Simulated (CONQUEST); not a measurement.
**C: density-of-states run**

- system: C (slab, 16 atoms in the cell)
- method: Kohn-Sham DFT of a periodic cell, BLYP, PseudoDojo NC PBE, no spin polarisation (CONQUEST 1.3)

The structure derives from an entry of the Crystallography Open Database.

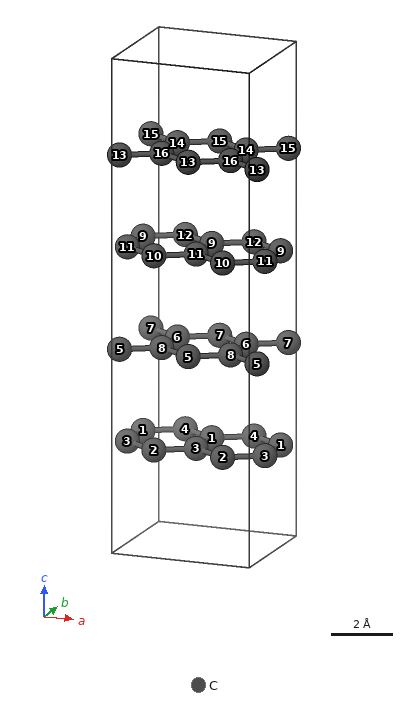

**Figure 1.** The structure as given in the input (ball-and-stick view of the 2 × 1 repeat of the cell, with the vacuum cut short, seen slightly off an axis; atoms are numbered from 1 in the order of the input). An atom can appear more than once, as a periodic image. Near neighbours in the periodic cell (some may lie outside the picture): C has 3 C at 1.42 Å.

### Input file
```
IO.Title C
IO.Coordinates coords.dat
IO.FractionalAtomicCoords T
IO.Iprint 2
IO.Iprint_init 1
General.NumberOfSpecies 1
General.PseudopotentialType hamann
General.FunctionalType -106131
General.DifferentFunctional T
AtomMove.TypeOfRun static
AtomMove.FullStress T
Grid.GridCutoff 30
DM.SolutionMethod diagon
Diag.MPMesh T
Diag.GammaCentred T
Diag.MPMeshX 11
Diag.MPMeshY 6
Diag.MPMeshZ 1
Diag.kT 0.00099223
minE.SCTolerance 1e-6
SC.MaxIters 100
IO.AtomChargeOutput T
SC.KerkerPreCondition T
SC.KerkerFactor 0.3
SC.LinearMixingFactor 0.3
General.NeutralAtom F
IO.writeDOS T
IO.write_proj_DOS T
IO.DumpChargeDensity T
IO.DumpESPot T
%block ChemicalSpeciesLabel
1 12.010 C
%endblock
```

Launched with:
```bash
Conquest, then PostProcessCQ with the Process lines added to Conquest_input
```

### The program's output
```
Simulation cell dimensions:     4.6412 a0 x     8.0389 a0 x    47.3263 a0

      Atomic coordinates (a0)
         Atom         X         Y         Z  Species
            1    0.0000    5.3593   14.1729        1
            2    2.3206    1.3398   14.1729        1
            3    0.0000    2.6796   14.1729        1
            4    2.3206    6.6991   14.1729        1
            5    0.0000    1.3398   20.4997        1
            6    2.3206    5.3593   20.4997        1
            7    0.0000    6.6991   20.4997        1
            8    2.3206    2.6796   20.4997        1
            9    0.0000    5.3593   26.8266        1
           10    2.3206    1.3398   26.8266        1
           11    0.0000    2.6796   26.8266        1
           12    2.3206    6.6991   26.8266        1
           13    0.0000    1.3398   33.1534        1
           14    2.3206    5.3593   33.1534        1
           15    0.0000    6.6991   33.1534        1
           16    2.3206    2.6796   33.1534        1

         Monkhorst-Pack mesh:  11 x   6 x   1 gamma-centred
        This calculation includes non-local pseudopotentials,
         with a maximum core radius of      6.24713685

    Job title: C
    Job to be run: static calculation

    Ground state search:
      Support functions represented with PAO basis
      1:1 PAO to SF mapping
      Non-spin-polarised electrons
      Solving for the K matrix using diagonalisation
      Using Fermi-Dirac smearing

    Integration grid size:     12 x   20 x  120

    Integration grid spacing:  0.387 a0 x 0.402 a0 x 0.394 a0

    Number of species:  1
    --------------------------------------------------------
    |   #  mass (au)  Charge (e)  SF Rad (a0)  NSF  Label  |
    --------------------------------------------------------
    |   1     12.010       4.000        6.833   13  C      |
    --------------------------------------------------------
          SCF tolerance:                 0.00000100
          SCF iterations:               100

    LibXC version:  6. 2. 2
    Using the GGA functional Becke 88
    Using the GGA functional Lee, Yang & Parr

           radial cut-off to be used is taken to be max PAO cut-off radius for this species:    6.247137

           greatest ang. mom. for making density from PAOs:  2
    Minimum blocs/proc is      450. Maximum blocs/proc is      450

         edge lengths of orthorhombic supercell:    4.641167    8.038895   47.326301 a.u.

         set_ewald: cartesian components of real-cell primitive translations vectors:

         vector no:  1:    4.641167    0.000000    0.000000
         vector no:  2:    0.000000    8.038895    0.000000
         vector no:  3:    0.000000    0.000000   47.326301

         volume of real-space cell:        1765.737515

         const_zeta_0:  0.142859067326E+01 const_zeta_1:  0.285718134653E+01
         const_phi_0:  0.502747515744E+01 const_phi_1:  0.509594482302E+01
         total charge:  0.640000000000E+02 mean-square charge:  0.160000000000E+02
         mean number density:  0.906136946192E-02 mean interparticle distance:  0.297558607354E+01

         cartesian components of reciprocal-space primitive vectors:

         basis vector no:  1:    1.353794    0.000000    0.000000
         basis vector no:  2:    0.000000    0.781598    0.000000
         basis vector no:  3:    0.000000    0.000000    0.132763

         radius of sphere inscribed in real-space cell:    2.320584

         no. of atoms in cell:   16

         lower bound on inter-particle separation:    2.320584

         run_mode:  0
 Ewald gamma:  0.534602502066E-01
 Ewald real_space cutoff distance:  0.217495674194E+02
 Ewald recip-space cutoff wavevector:  0.235620808726E+01

         set_ewald: Ewald Gaussian self-energy: -0.333949288475E+02 Ewald net-charge energy: -0.681589189677E+02

         integer limits for recip-space covering set:    1    3   17

         nos of partitions in cell edges:    1    1    8

         partition cell vectors:

         partition cell vector no:    1       4.641167    0.000000    0.000000
         partition cell vector no:    2       0.000000    8.038895    0.000000
         partition cell vector no:    3       0.000000    0.000000    5.915788

         diameter of sphere circumscribed round partition cell:   11.007307

        +++ ng_cover:      1232
        +++ ncoverx, y, z:      11       7      16
        +++ nspanlx, y, z:       5       3       4
        +++ nx_origin, y, z:       1       1       1
    set_atom_dens: In set_atomic_density, electrons :      64.000000000000
 matrix_size & matrix_size_padH =          208         208

         ++++++ Ewald real-space energy:  0.906304812600E+02

         Ewald total energy:  0.563370400722E+03
    new_SC_potl: Starting.  Tolerance:  0.10000E-05

    PulayMixSC: Starting Pulay mixing, A_up =  0.300 A_dn =  0.300
    PulayMixSC: Spin non-polarised calculation.
    PulayMixSC: with Kerker preconditioning, q0 =  0.300
          Harris-Foulkes Energy            :       -96.071630267621146 Ha
          GroundState Energy (E-(1/2)TS)   :       -96.071633532351967 Ha
          Free Energy (E-TS)               :       -96.071636797082789 Ha
          DFT Total Energy                 :       -95.695257037599617 Ha
          Total number of electrons        :        64.000000000000171
    PulayMixSC: Pulay iteration     1 residual:              0.58105E-02
          Harris-Foulkes Energy            :       -96.006534362869758 Ha
          GroundState Energy (E-(1/2)TS)   :       -96.006538652044213 Ha
          Free Energy (E-TS)               :       -96.006542941218669 Ha
          DFT Total Energy                 :       -95.724791773824904 Ha
          Total number of electrons        :        64.000155725448295
    PulayMixSC: Pulay iteration     2 residual:              0.47619E-02
          Harris-Foulkes Energy            :       -95.829165365874616 Ha
          GroundState Energy (E-(1/2)TS)   :       -95.829181433547902 Ha
          Free Energy (E-TS)               :       -95.829197501221202 Ha
          DFT Total Energy                 :       -95.804707873452230 Ha
          Total number of electrons        :        64.000677851074911
    PulayMixSC: Pulay iteration     3 residual:              0.11184E-02
          Harris-Foulkes Energy            :       -95.820072475429953 Ha
          GroundState Energy (E-(1/2)TS)   :       -95.820094730625016 Ha
          Free Energy (E-TS)               :       -95.820116985820079 Ha
          DFT Total Energy                 :       -95.810214689882173 Ha
          Total number of electrons        :        64.000169665140305
    PulayMixSC: Pulay iteration     4 residual:              0.50221E-03
          Harris-Foulkes Energy            :       -95.817315262542280 Ha
          GroundState Energy (E-(1/2)TS)   :       -95.817341620535785 Ha
          Free Energy (E-TS)               :       -95.817367978529305 Ha
          DFT Total Energy                 :       -95.811723943763695 Ha
          Total number of electrons        :        64.000211825551204
    PulayMixSC: Pulay iteration     5 residual:              0.39101E-03
          Harris-Foulkes Energy            :       -95.816569736033358 Ha
          GroundState Energy (E-(1/2)TS)   :       -95.816602168672247 Ha
          Free Energy (E-TS)               :       -95.816634601311151 Ha
          DFT Total Energy                 :       -95.812084464095847 Ha
          Total number of electrons        :        64.000389330283397
    PulayMixSC: Pulay iteration     6 residual:              0.18174E-03
          Harris-Foulkes Energy            :       -95.816027576415451 Ha
          GroundState Energy (E-(1/2)TS)   :       -95.816066374987088 Ha
          Free Energy (E-TS)               :       -95.816105173558725 Ha
          DFT Total Energy                 :       -95.812144242951263 Ha
          Total number of electrons        :        64.000279246727885
    PulayMixSC: Pulay iteration     7 residual:              0.10186E-03
          Harris-Foulkes Energy            :       -95.816079716817541 Ha
          GroundState Energy (E-(1/2)TS)   :       -95.816117531119900 Ha
          Free Energy (E-TS)               :       -95.816155345422246 Ha
          DFT Total Energy                 :       -95.812135620123627 Ha
          Total number of electrons        :        64.000271237465270
    PulayMixSC: Pulay iteration     8 residual:              0.74207E-04
          Harris-Foulkes Energy            :       -95.816010907771471 Ha
          GroundState Energy (E-(1/2)TS)   :       -95.816050079126441 Ha
          Free Energy (E-TS)               :       -95.816089250481411 Ha
          DFT Total Energy                 :       -95.812128904699875 Ha
          Total number of electrons        :        64.000299156957027
    PulayMixSC: Pulay iteration     9 residual:              0.65345E-04
          Harris-Foulkes Energy            :       -95.815933219488926 Ha
          GroundState Energy (E-(1/2)TS)   :       -95.815973549157334 Ha
          Free Energy (E-TS)               :       -95.816013878825757 Ha
          DFT Total Energy                 :       -95.812126114420494 Ha
          Total number of electrons        :        64.000311234099883
    PulayMixSC: Pulay iteration    10 residual:              0.60251E-04
          Harris-Foulkes Energy            :       -95.815643701017081 Ha
          GroundState Energy (E-(1/2)TS)   :       -95.815687954125835 Ha
          Free Energy (E-TS)               :       -95.815732207234589 Ha
          DFT Total Energy                 :       -95.812108995490803 Ha
          Total number of electrons        :        64.000295664552610
[... 51 further cycles ...]
    PulayMixSC: Pulay iteration    62 residual:              0.16749E-05
          Harris-Foulkes Energy            :       -95.812598100246106 Ha
          GroundState Energy (E-(1/2)TS)   :       -95.812627442061554 Ha
          Free Energy (E-TS)               :       -95.812656783877017 Ha
          DFT Total Energy                 :       -95.812841240865964 Ha
          Total number of electrons        :        64.000295210327778
    PulayMixSC: Pulay iteration    63 residual:              0.15317E-05
          Harris-Foulkes Energy            :       -95.812599148107466 Ha
          GroundState Energy (E-(1/2)TS)   :       -95.812628492649793 Ha
          Free Energy (E-TS)               :       -95.812657837192120 Ha
          DFT Total Energy                 :       -95.812841919314451 Ha
          Total number of electrons        :        64.000294297377451
    PulayMixSC: Pulay iteration    64 residual:              0.14504E-05
          Harris-Foulkes Energy            :       -95.812596902928391 Ha
          GroundState Energy (E-(1/2)TS)   :       -95.812626266591082 Ha
          Free Energy (E-TS)               :       -95.812655630253772 Ha
          DFT Total Energy                 :       -95.812841354936950 Ha
          Total number of electrons        :        64.000308485845338
    PulayMixSC: Pulay iteration    65 residual:              0.11247E-05
          Harris-Foulkes Energy            :       -95.812596574251558 Ha
          GroundState Energy (E-(1/2)TS)   :       -95.812625941619558 Ha
          Free Energy (E-TS)               :       -95.812655308987544 Ha
          DFT Total Energy                 :       -95.812841648336075 Ha
          Total number of electrons        :        64.000305696636062
    PulayMixSC: Pulay iteration    66 residual:              0.10752E-05
          Harris-Foulkes Energy            :       -95.812832103194438 Ha
          GroundState Energy (E-(1/2)TS)   :       -95.812861492666613 Ha
          Free Energy (E-TS)               :       -95.812890882138788 Ha
          DFT Total Energy                 :       -95.812841721499467 Ha
          Total number of electrons        :        64.000285721154924
    PulayMixSC: Pulay iteration    67 residual:              0.11184E-05
          Harris-Foulkes Energy            :       -95.812829676307302 Ha
          GroundState Energy (E-(1/2)TS)   :       -95.812859066793308 Ha
          Free Energy (E-TS)               :       -95.812888457279328 Ha
          DFT Total Energy                 :       -95.812841647393157 Ha
          Total number of electrons        :        64.000285656202038
    PulayMixSC: Pulay iteration    68 residual:              0.10976E-05
          Harris-Foulkes Energy            :       -95.813186110597513 Ha
          GroundState Energy (E-(1/2)TS)   :       -95.813215558167855 Ha
          Free Energy (E-TS)               :       -95.813245005738196 Ha
          DFT Total Energy                 :       -95.812841713960438 Ha
          Total number of electrons        :        64.000288482071724
    PulayMixSC: Pulay iteration    69 residual:              0.13149E-05
    PulayMixSC: Pulay iteration is reset !!  at  69 th iteration
          Harris-Foulkes Energy            :       -95.812828346530097 Ha
          GroundState Energy (E-(1/2)TS)   :       -95.812857752113629 Ha
          Free Energy (E-TS)               :       -95.812887157697162 Ha
          DFT Total Energy                 :       -95.812842397424561 Ha
          Total number of electrons        :        64.000284107177563
    PulayMixSC: Pulay iteration    70 residual:              0.94926E-06
    PulayMixSC: Reached SCF tolerance of  0.94926E-06 after     70 iterations
      | Number of electrons      =        64.000284
      |* band energy as 2Tr[K.H] =       -37.172595823629408 Ha
      |  ion-ion energy          =       563.370400721821284 Ha
      |  Ha correction           =      -645.443831376158300 Ha
      |  XC correction           =         2.846881237971836 Ha
      | GS Energy as E-(1/2)TS   =       -95.812857752113629 Ha
      | Free Energy as E-TS      =       -95.812887157697162 Ha
      |* Harris-Foulkes energy   =       -95.812828346530097 Ha
      |* DFT total energy        =       -95.812842397424561 Ha
      |  estimated accuracy      =         0.000014050894464 Ha
    get_E_and_F: Change in energy during last step of electronic optimisation:  0.35776E-03

    BIBLIOGRAPHY: Please consider citing the following references in the conquest.bib file

    CONQUEST:         Bowler2002pt, Miyazaki2004, Nakata2020
    Basis:            Bowler2019
    DM:               Bowler:2006xr
    Pseudopotentials: Hamann2013, Bowler2019
    XC references from LibXC:
      C. Lee, W. Yang, and R. G. Parr.,  Phys. Rev. B 37, 785 (1988)

    Warnings written to file Conquest_warnings; please check
```

### File coords.dat
```
    4.6411673621     0.0000000000     0.0000000000
    0.0000000000     8.0388949342     0.0000000000
    0.0000000000     0.0000000000    47.3263010651
16
  0.0000000000   0.6666700000   0.2994729280 1 T T T
  0.5000000000   0.1666700000   0.2994729280 1 T T T
  0.0000000000   0.3333300000   0.2994729280 1 T T T
  0.5000000000   0.8333300000   0.2994729280 1 T T T
  0.0000000000   0.1666700000   0.4331576430 1 T T T
  0.5000000000   0.6666700000   0.4331576430 1 T T T
  0.0000000000   0.8333300000   0.4331576430 1 T T T
  0.5000000000   0.3333300000   0.4331576430 1 T T T
  0.0000000000   0.6666700000   0.5668423570 1 T T T
  0.5000000000   0.1666700000   0.5668423570 1 T T T
  0.0000000000   0.3333300000   0.5668423570 1 T T T
  0.5000000000   0.8333300000   0.5668423570 1 T T T
  0.0000000000   0.1666700000   0.7005270720 1 T T T
  0.5000000000   0.6666700000   0.7005270720 1 T T T
  0.0000000000   0.8333300000   0.7005270720 1 T T T
  0.5000000000   0.3333300000   0.7005270720 1 T T T
```

### File PostProcessCQ.log
```
CONQUEST charge density conversion and STM image simulation

D. R. Bowler (UCL) and A. Nakata (NIMS)

  Creating projected density of states (pDOS); also generating DOS

  Calculating density of states (DOS)
    Reading k-points from eigenvalues file, not setting from input file
    Fermi level:     -0.24603 Ha   (=    -6.695 eV)
  Reading bands between   -0.100E+13Ha and    0.100E+13Ha
  Bands     1 to   208 were written out by CONQUEST
  DOS lower limit set by user:     -0.69600 Ha
  DOS upper limit set by user:      0.10400 Ha
  Sigma set by user:     0.005000 Ha
  Dividing DOS into   501 bins of width     0.001680 Ha
 iDOS_low is    8.5757575802999781
  DOS between      -0.716 Ha and Ef integrates to       46.715 electrons
  DOS between      -0.716 Ha and       0.124 Ha integrates to       76.127 electrons

  Calculating projected density of states (DOS)
    Resolving in l
    Producing pDOS for all atoms in cell
  Opening block file: hilbert_make_blk.dat
  Original run on        1 processors
  Results of integrating pDOS between      -0.716 and       0.124 Ha (electrons per atom).
       Atom       Total        l=0        l=1        l=2
          1       2.921      0.312      2.442      0.167
          2       2.921      0.312      2.442      0.167
          3       2.921      0.312      2.442      0.167
          4       2.921      0.312      2.442      0.167
          5       2.918      0.311      2.442      0.166
          6       2.918      0.311      2.442      0.166
          7       2.918      0.311      2.442      0.166
          8       2.918      0.311      2.442      0.166
          9       2.918      0.311      2.442      0.166
         10       2.918      0.311      2.442      0.166
         11       2.918      0.311      2.442      0.166
         12       2.918      0.311      2.442      0.166
         13       2.921      0.312      2.442      0.167
         14       2.921      0.312      2.442      0.167
         15       2.921      0.312      2.442      0.167
         16       2.921      0.312      2.442      0.167
  Integrated pDOS:      46.715 electrons
```

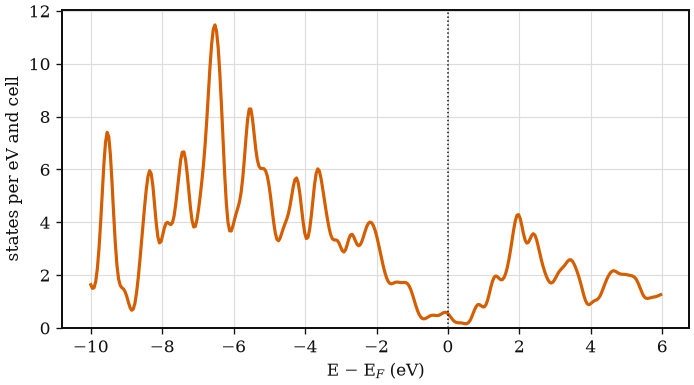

**Figure 2.** Density of states from the levels on the mesh of the run, whose fine structure reflects that mesh, with energies from the Fermi level of the run. At the top of the window the curve may fall because the computed bands end.

### Results in brief

- outcome: converged
- electrons treated: 64
- free energy: −2607.2015 eV
- Fermi energy: −6.695 eV
- gap on the k-point mesh: 0.11 eV
- hardware: 1 thread of AMD EPYC (Zen 3), 24 GiB of memory available, shared host
- wall time: 8.4 min
- peak memory: 0.29 GiB

Settings chosen away from the usual ones: General.NeutralAtom set to F. The settings depart from the standard set-up of this series, which can bear on the numbers. Further notes kept with the run: read_and_write: Functional in input file differs to pseudopotential but proceeding: -106131 101. Points of doubt noted for this run: potential of other functional. So coarse a mesh can miss the band edges, so the true gap of this method can be much smaller, or zero.
